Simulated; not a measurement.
# Run report: Sc, single-point calculation

- system: Sc (2 atoms in the cell)
- method: DFT PBE, scalar-relativistic, plane waves, PAW, no spin polarisation

The structure derives from an entry of the Crystallography Open Database. Figures and captions count atoms from 1; the log counts them from 0 in places.

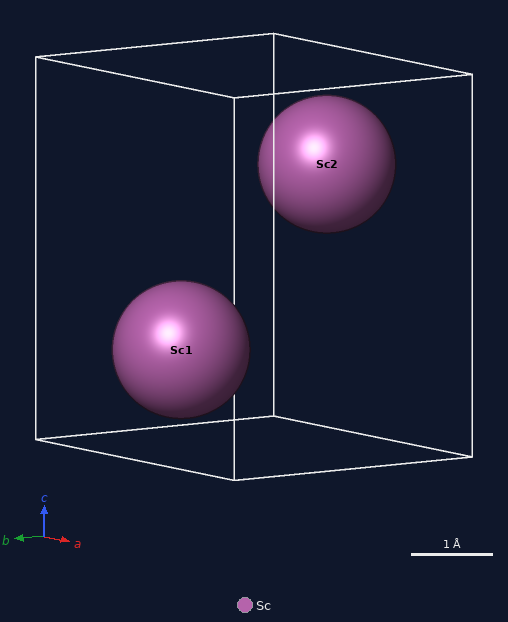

Figure 1. The structure as given in the input (spheres-only view of the cell of the calculation, seen at an oblique angle; atoms are numbered from 1 in the order of the input).

**Input**
```yaml
crystal:
  lattice:
    - [3.1535, 0.0, 0.0]
    - [-1.57675, 2.7310111108, 0.0]
    - [0.0, 0.0, 4.8873]
  atoms:
    - { symbol: Sc, position: [0.3333333333, 0.6666666667, 0.25] }
    - { symbol: Sc, position: [0.6666666667, 0.3333333333, 0.75] }
basis:
  ecutwfc: 520.0
kpoints:
  mp_grid: { grid: [15, 15, 10] }
hamiltonian:
  xc: pbe
  pseudopotentials: { kind: paw }
scf:
  occupations: { method: gaussian, width: 0.15 }
output:
  forces: true
  stress: true
  eigenvalues: true
  write_density: true
  write_potential: true
  elf: true
  volumetric_format: npy
```

Command:
```bash
dft run input.yaml --threads 1 --pin off --max-ram 2048MiB --backend cpu --events-out ev --progress --plain --runs-dir out
```

**The program's output**
```
Engine: dft, aarch64-unknown-linux-gnu
Pseudopotentials: kind: paw
Pseudopotential: Sc, paw, valence charge 11, recommended cutoff 420 eV (normal), Sc.paw
Functional definition: PBE
  parameter kappa = 0.804
  parameter beta = 0.06672455060314922
  exchange = pbe_x(kappa = kappa, mu = beta*pi^2/3)
  correlation = pbe_c(beta = beta)
Crystal: 2 atoms, lattice volume = 42.091 Å³
Basis set: ecut = 520 eV, 1105 PW (Γ), exchange–correlation on 48×48×80 points (8 copies of the dense FFT grid, shifted against one another)
Bands: 15, of which v1, the nominal top of the filled ones, is band 11 counted from 1 (10 counted from 0)
Symmetry: 24 space group operations
Space group: P63/mmc (ITA 194), of the structure as read, at distance tolerance 3.5e-5 Å
k-points: 162 of 2250
Non-local potential: Sc, projectors of the file, l = 0: 3, l = 1: 2, l = 2: 3, l = 3: 1
PAW form: soft (Blöchl's): semilocal exchange-correlation on the pseudo side does not see the compensation charge
PAW one-centre angular grid: Sc, 590 points (default); XC on 64 Gauss nodes
Initial density: superposition of atomic densities (neutral atoms: chi_scale 0, normalization atom), corrected by the library's trained network
Initial wavefunctions: pseudopotential atomic-orbital guess
Functional: x = pbe(κ = 0.804, μ = 0.2195149727645171), c = pbe(β = 0.06672455060314922)
SCF iter   1: F=—  HF=-4271.419854 eV  |F-HF|=—  |Δ(HF+E_count)|=         —  Δρ=3.94e-3  dr2=6.94e-3  ethr=1.77e-3  ⟨swp⟩=3.1  Hψ=9712  notcnv=0
preconditioner: auto → none  [metal: Δε(μ)=0.013 eV  Ē_g=2.743 eV  σ=0.150 eV  W_gap=0.05  n_scr=8 (ndim 8)  ℏωp=14.0 eV  f_vac=0.000  D(μ)=3.42/eV (n_scr^D=34)  sad-step TF]
SCF iter   2: F=—  HF=-4271.418633 eV  |F-HF|=—  |Δ(HF+E_count)|=   1.22e-3  Δρ=2.51e-3  dr2=3.09e-3  ethr=3.16e-5  ⟨swp⟩=1.0  Hψ=3726  notcnv=0
SCF iter   3: F=—  HF=-4271.418180 eV  |F-HF|=—  |Δ(HF+E_count)|=   4.53e-4  Δρ=2.19e-4  dr2=1.67e-5  ethr=1.40e-5  ⟨swp⟩=1.9  Hψ=2812  notcnv=0
SCF iter   4: F=—  HF=-4271.418179 eV  |F-HF|=—  |Δ(HF+E_count)|=   1.03e-6  Δρ=5.59e-5  dr2=9.80e-7  ethr=7.59e-8  ⟨swp⟩=2.0  Hψ=4147  notcnv=0
iter 5 did not close the SCF: its close was put off for the readings that it lacked (scf_convergence_deferred on its scf_iter line)
SCF iter   5: F=-4271.418179 eV  HF=-4271.418179 eV  |F-HF|=2.39e-8  |Δ(HF+E_count)|=   1.03e-7  Δρ=1.15e-5  dr2=1.77e-8  ethr=4.46e-9  ⟨swp⟩=2.1  Hψ=3902  notcnv=0
SCF iter   6: F=-4271.418179 eV  HF=-4271.418179 eV  |F-HF|=6.40e-10  |Δ(HF+E_count)|=   2.58e-8  Δρ=2.02e-6  dr2=6.84e-10  ethr=8.06e-11  ⟨swp⟩=3.9  Hψ=11690  notcnv=0
SCF 1 converged in 6 iterations: F = -4271.418179 eV  dr2 = 6.84e-10
  greatest PAW one-centre occupation: 0.998 electrons in one spin orbital (limit 2), on the Sc atom at site 1 (counted from 0), in its partial waves of l = 0
SCF converged after 6 iterations
Free energy (F): -4271.418179 eV
Harris-Foulkes:  -4271.418179 eV  (|F-HF|=6.40e-10)
Internal energy: -4271.379404 eV  (E = F + TS)
E sigma→0 (E₀):  -4271.398791 eV
Entropy (-TS):   -0.038775 eV (-19.387 meV/atom)
Fermi energy:    11.184585 eV
--- Per-component energies (eV) ---
  E_band       = -288.897532
  E_kinetic    = 526.560504
  E_local      = -1554.517914  (includes V_loc(G=0)·N_el)
  E_nonlocal   = 168.315012
  E_hartree    = 532.268155
  E_xc         = -210.123874
  E_vxc        = -260.310631  (∫ρ·V_xc dr)
  E_paw        = -1911.911760  (= ΣΔE_a)
  E_vpaw       = -233.480122  (= ΣTr[D̂ρ^β])
  E_aug_tail   = 0.000009  (compensation charges beyond the density's cutoff)
  E_ewald      = -1821.969536
  E_smearing   = -0.038775  (= −TS)
  E_closure    = -0.000000  (closes the sum)
  Σ components = -4271.418179   (vs F -4271.418179, Δ=0.00e0)
--- Forces (eV/Å), atoms counted from 1 ---
  atom   1  Sc     0.00000000    -0.00000000     0.00000000
  atom   2  Sc     0.00000000     0.00000000     0.00000000
  max |Σ_I F_I| component: 0.00e0 eV/Å
--- Stress (GPa, compression-positive) ---
       11.203727       0.000000       0.000000
        0.000000      11.203727       0.000000
        0.000000       0.000000      11.002208
  P = ⅓ Tr σ = 11.1366 GPa (111.366 kbar)
--- Band table (eV; the first three rows and the last of 162) ---
  k-point 0: bands = ["-37.8388", "-37.6992", "-16.8344", "-16.2497", "-16.2497", "-16.1393", "-16.1393", "-16.0965", "5.8094", "9.3306", "12.2709", "12.9575", "12.9575", "13.3191", "13.5288"]
  k-point 1: bands = ["-37.8355", "-37.7026", "-16.8172", "-16.2471", "-16.2471", "-16.1420", "-16.1420", "-16.1155", "5.8886", "9.2693", "12.1906", "12.9091", "12.9091", "13.2624", "13.4730"]
  k-point 2: bands = ["-37.8257", "-37.7127", "-16.7671", "-16.2393", "-16.2393", "-16.1704", "-16.1499", "-16.1499", "6.1215", "9.0607", "12.0394", "12.8236", "12.8236", "13.1002", "13.3302"]
  k-point 161: bands = ["-37.6990", "-37.6990", "-16.6778", "-16.6778", "-16.4948", "-16.4948", "-16.2129", "-16.2129", "10.6852", "10.6852", "11.0078", "11.0078", "11.6092", "11.6092", "13.9468"]
```

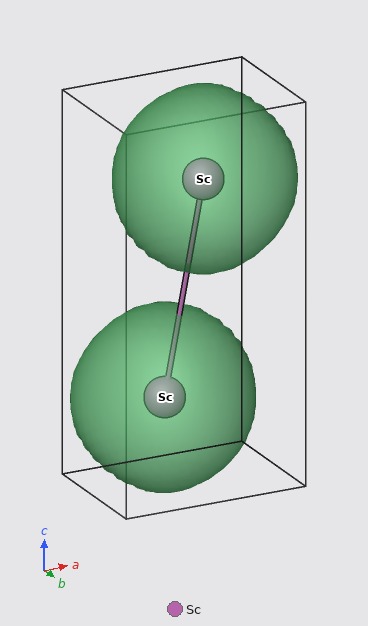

Figure 2. Isosurface of the valence pseudo-density at 0.2 e/Å³ (green), seen at an oblique angle. Sticks mark near contacts. The outline is the cell set on symmetry axes. At this value the density breaks into separate islands; it holds about 80 % of the electrons treated as valence (semicore included). It is pinched off along the Sc–Sc (3.05 Å) and Sc–Sc (3.15 Å) contacts. On the grid the lowest density along these lines, outside the cores, is 0.14 e/Å³ (Sc–Sc, 3.05 Å) and 0.13 e/Å³ (Sc–Sc, 3.15 Å). Core electrons are frozen (PAW), so the fields are smoothed inside the atomic spheres.

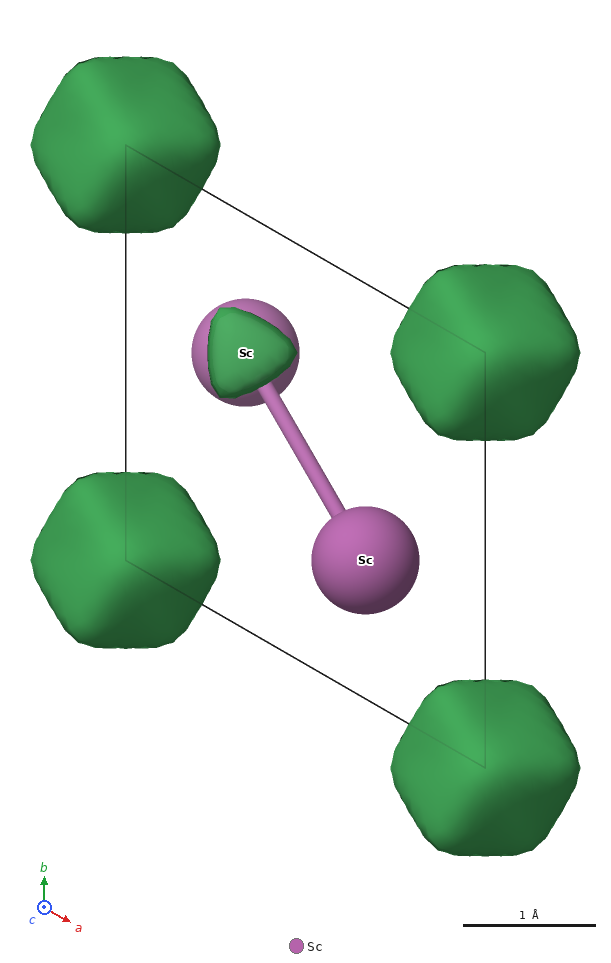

Figure 3. Isosurface of the electron localisation function at 0.6 (green), seen along the c axis. Only the valence region is drawn (cores and ρ < 0.01 e/Å³ removed). Sticks mark near contacts. The outline is the cell set on symmetry axes. Values along the shortest contacts: Sc–Sc (3.05 Å): the ELF is about 0.15 at the midpoint (no shared electron pair). Sc–Sc (3.15 Å): the ELF is about 0.25 at the midpoint (no localised pair between them).

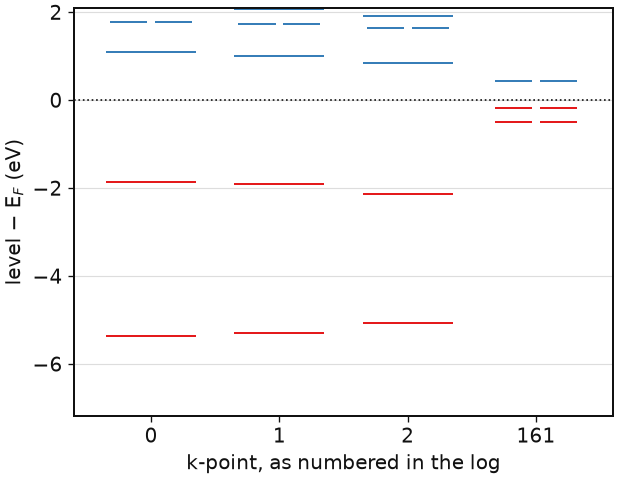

Figure 4. Kohn–Sham levels near the Fermi level (dotted) at the few k-points that the log prints; levels within 0.02 eV of each other stand side by side. The system is metallic on the full mesh.

**Key numbers**

```tsv
quantity	value
outcome	converged
space group (tolerance 0.01 Å)	P6₃/mmc (194)
electrons treated	22
free energy	−4271.4182 eV
Fermi energy	11.185 eV
gap on the k-point mesh	none (metallic)
pressure	11.14 GPa
largest force (length of the vector)	under 0.001 eV/Å
hardware	1 thread of Arm Neoverse N1, 98 GiB of memory available, shared host
wall time	14 s
peak memory	0.38 GiB
```

The cell is under a pressure of 11.1 GPa at this level, so it is not at its equilibrium volume.
